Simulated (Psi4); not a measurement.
# HBS (hydrogen boron sulfide): B3LYP/6-31G(d) (spherical functions)

Aim: the energy change on altering one bond length of HBS (hydrogen boron sulfide) at B3LYP/6-31G* (spherical functions), from 2 runs. 

The results are computed with Psi4 1.11.

**What was measured.**

From NIST CCCBDB, for the gas: dipole moment 1.3 D.

The runs below are set against these values where they give the same quantity.

### Step 1. The molecule

The species is HBS (3 atoms), meant as a singlet with charge 0. SMILES: `B=S`. The shape is that of a PBE0-D4/def2-TZVP optimisation.

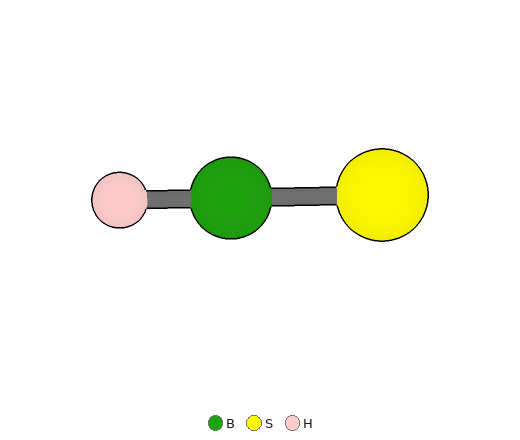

The structure, seen from a chosen angle (boron green, sulfur yellow, hydrogen pink).

### Step 2. The energy at B3LYP/6-31G(d) (spherical functions)

input.json

```json
{
  "schema_name": "qcschema_input",
  "schema_version": 1,
  "molecule": {
    "schema_name": "qcschema_molecule",
    "schema_version": 2,
    "symbols": ["B", "S", "H"],
    "geometry": [-0.07305681, -0.02751441, 0.2546406, 0.75432198, 0.27899917, -2.63293651, -0.68126517, -0.25148475, 2.37827702],
    "molecular_charge": 0,
    "molecular_multiplicity": 1,
    "fix_symmetry": "c1",
    "fix_com": true,
    "fix_orientation": true
  },
  "driver": "energy",
  "model": {
    "method": "b3lyp",
    "basis": "6-31G*"
  },
  "keywords": {
    "puream": true,
    "e_convergence": 1e-09,
    "d_convergence": 1e-08,
    "scf_type": "pk",
    "dft_radial_points": 99,
    "dft_spherical_points": 590,
    "scf_properties": ["MULLIKEN_CHARGES", "DIPOLE", "QUADRUPOLE"]
  }
}
```

Run with:

```console
psi4 --qcschema input.json -n 1 --memory 2200MB
```

stdout:

```text
[...]
  Running in c1 symmetry.
[...]
  Nuclear repulsion =   31.801084817391231
[...]
  Multiplicity = 1
[...]
  Nalpha       = 11
  Nbeta        = 11
[...]
    Number of basis functions: 34
[...]
   @RKS iter   1:  -423.59980275694346   -3.08330e-01   7.65750e-03 DIIS/ADIIS
[...]
   @RKS iter   9:  -423.65047421015390   -2.27374e-13   3.76830e-09 DIIS
[...]
    Orbital Energies [Eh]
    ---------------------
    Doubly Occupied:
       1A    -88.857866     2A     -7.937791     3A     -6.808732
       4A     -5.897970     5A     -5.896853     6A     -5.896853
       7A     -0.732350     8A     -0.484180     9A     -0.381427
      10A     -0.299861    11A     -0.299861
[...]
  @RKS Final Energy:  -423.65047421015390
   => Energetics <=
    Nuclear Repulsion Energy =             31.8010848173912315
    One-Electron Energy =                -646.6208355975328459
    Two-Electron Energy =                 215.4373558848418782
    DFT Exchange-Correlation Energy =     -24.2680793148542335
    Empirical Dispersion Energy =           0.0000000000000000
    VV10 Nonlocal Energy =                  0.0000000000000000
    Total Energy =                       -423.6504742101539591
[...]
 Multipole Moments:
 ------------------------------------------------------------------------------------
     Multipole            Electronic (a.u.)      Nuclear  (a.u.)        Total (a.u.)
 ------------------------------------------------------------------------------------
 L = 1.  Multiply by 2.5417464519 to convert [e a0] to [Debye]
 Dipole X            :        -11.1890482           11.0226025           -0.1664457
 Dipole Y            :         -4.1366155            4.0749299           -0.0616856
 Dipole Z            :         39.0563878          -38.4755041            0.5808837
 Magnitude           :                                                    0.6074003
 L = 2.  Multiply by 1.3450342976 to convert [e a0^2] to [Debye ang]
 Quadrupole XX       :        -23.9748564            9.5948351          -14.3800213
 Quadrupole XY       :         -3.5522123            3.5486617           -0.0035506
[...]
  Mulliken Charges: (a.u.)
   Center  Symbol    Alpha    Beta     Spin     Total
       1     B     2.42635  2.42635  0.00000  0.14730
       2     S     8.09526  8.09526  0.00000 -0.19053
       3     H     0.47839  0.47839  0.00000  0.04323
   Total alpha = 11.00000, Total beta = 11.00000, Total charge = -0.00000
[...]
```

The result, in JSON:

```text
{
 "driver": "energy",
 "model": {
  "method": "b3lyp",
  "basis": "6-31G*"
 },
 "success": true,
 "return_result": -423.6504742101539,
 "properties": {
  "calcinfo_nbasis": 34,
  "calcinfo_nmo": 34,
  "calcinfo_nalpha": 11,
  "calcinfo_nbeta": 11,
  "calcinfo_natom": 3,
  "nuclear_repulsion_energy": 31.80108481739123,
  "return_energy": -423.6504742101539,
  "scf_one_electron_energy": -646.6208355975328,
  "scf_two_electron_energy": 215.43735588484188,
  "scf_xc_energy": -24.268079314854234,
  "scf_dipole_moment": [-0.16644572429291138, -0.06168560943782708, 0.580883677272297],
  "scf_total_energy": -423.6504742101539,
  "scf_iterations": 9
 }
}
```

It took 9.9 s on 1 thread of Intel Xeon at 2.50GHz (Skylake/Cascade Lake), shared host; peak memory 0.36 GiB.

### Step 3. The distorted shape: energy and forces at B3LYP/6-31G(d) (spherical functions)

input.inp

```
memory 2.2 GB

molecule geom {
  0 1
  B      0.009618     0.003218    -0.033820
  S      0.447448     0.165418    -1.561860
  H     -0.360510    -0.133080     1.258530
  symmetry c1
  no_reorient
  no_com
}

set globals {
  puream               true
  e_convergence        1e-09
  d_convergence        1e-08
  scf_type             pk
  dft_radial_points    99
  dft_spherical_points 590
}

e, wfn = gradient('b3lyp/6-31G*', return_wfn=True)
oeprop(wfn, 'WIBERG_LOWDIN_INDICES', 'MAYER_INDICES', 'MULLIKEN_CHARGES')
print_variables()
```

Run with:

```console
psi4 input.inp input.out -n 1
```

input.out:

```text
[...]
  Running in c1 symmetry.
[...]
  Nuclear repulsion =   31.324854810120016
[...]
  Multiplicity = 1
[...]
  Nalpha       = 11
  Nbeta        = 11
[...]
    Number of basis functions: 34
[...]
   @RKS iter   1:  -423.58684316520959   -3.23856e-01   7.79036e-03 DIIS/ADIIS
[...]
   @RKS iter   9:  -423.63858532620475   -2.04636e-12   3.48046e-09 DIIS
[...]
    Orbital Energies [Eh]
    ---------------------
    Doubly Occupied:
       1A    -88.860155     2A     -7.940065     3A     -6.823231
       4A     -5.900351     5A     -5.899066     6A     -5.899066
       7A     -0.734742     8A     -0.458403     9A     -0.377583
      10A     -0.301641    11A     -0.301641
[...]
  @RKS Final Energy:  -423.63858532620475
   => Energetics <=
    Nuclear Repulsion Energy =             31.3248548101200157
    One-Electron Energy =                -645.6668867786206647
    Two-Electron Energy =                 214.9336903184594973
    DFT Exchange-Correlation Energy =     -24.2302436761635533
    Empirical Dispersion Energy =           0.0000000000000000
    VV10 Nonlocal Energy =                  0.0000000000000000
    Total Energy =                       -423.6385853262047476
[...]
 Multipole Moments:
 ------------------------------------------------------------------------------------
     Multipole            Electronic (a.u.)      Nuclear  (a.u.)        Total (a.u.)
 ------------------------------------------------------------------------------------
 L = 1.  Multiply by 2.5417464519 to convert [e a0] to [Debye]
 Dipole X            :        -13.0956160           12.9384786           -0.1571375
 Dipole Y            :         -4.8386596            4.7804364           -0.0582232
 Dipole Z            :         45.7134856          -45.1650780            0.5484076
 Magnitude           :                                                    0.5734396
[...]
  -Total Gradient:
     Atom            X                  Y                   Z
    ------   -----------------  -----------------  -----------------
       1        0.019991598100     0.007337023622    -0.069821143994
       2       -0.003052698375    -0.001116463563     0.010664431319
       3       -0.016939025480    -0.006220617739     0.059157143577
[...]
  Mulliken Charges: (a.u.)
   Center  Symbol    Alpha    Beta     Spin     Total
       1     B     2.42648  2.42648  0.00000  0.14704
       2     S     8.09412  8.09412  0.00000 -0.18824
       3     H     0.47940  0.47940  0.00000  0.04120
   Total alpha = 11.00000, Total beta = 11.00000, Total charge = -0.00000
  Mayer Bond Indices:
[...]
```

It took 12 s on 1 thread of Intel Xeon at 2.50GHz (Skylake/Cascade Lake), shared host; peak memory 0.36 GiB.

### Step 4. What came out

At B3LYP/6-31G* (spherical functions):

| quantity | value |
| --- | --- |
| first shape: total energy | -423.65047 Eh |
| first shape: dipole moment | 1.54 D |
| first shape: HOMO energy | -8.16 eV |
| first shape: LUMO energy | -1.09 eV |
| first shape: HOMO–LUMO gap | 7.07 eV |
| distorted shape: total energy | -423.63859 Eh |
| distorted shape: dipole moment | 1.46 D |
| distorted shape: HOMO energy | -8.21 eV |
| distorted shape: LUMO energy | -1.11 eV |
| distorted shape: HOMO–LUMO gap | 7.10 eV |
| distorted shape: largest force on an atom | 3.754 eV/Å |
| energy change with the B1–H3 bond stretched from 1.175 to 1.351 Å | 0.324 eV |

**Reading.** With the B1–H3 bond stretched from 1.175 to 1.351 Å the energy rises by 0.32 eV (31.2 kJ/mol). The first shape isn't relaxed at this level, so the change isn't measured from a minimum. Mulliken charges (first shape) run from -0.19 on S2 to +0.15 on B1; they depend strongly on the basis. The measured dipole moment is 1.30 D (NIST CCCBDB); the computed value is 0.24 D (19 %) too high. Mulliken charges (distorted shape) run from -0.19 on S2 to +0.15 on B1; they depend strongly on the basis.
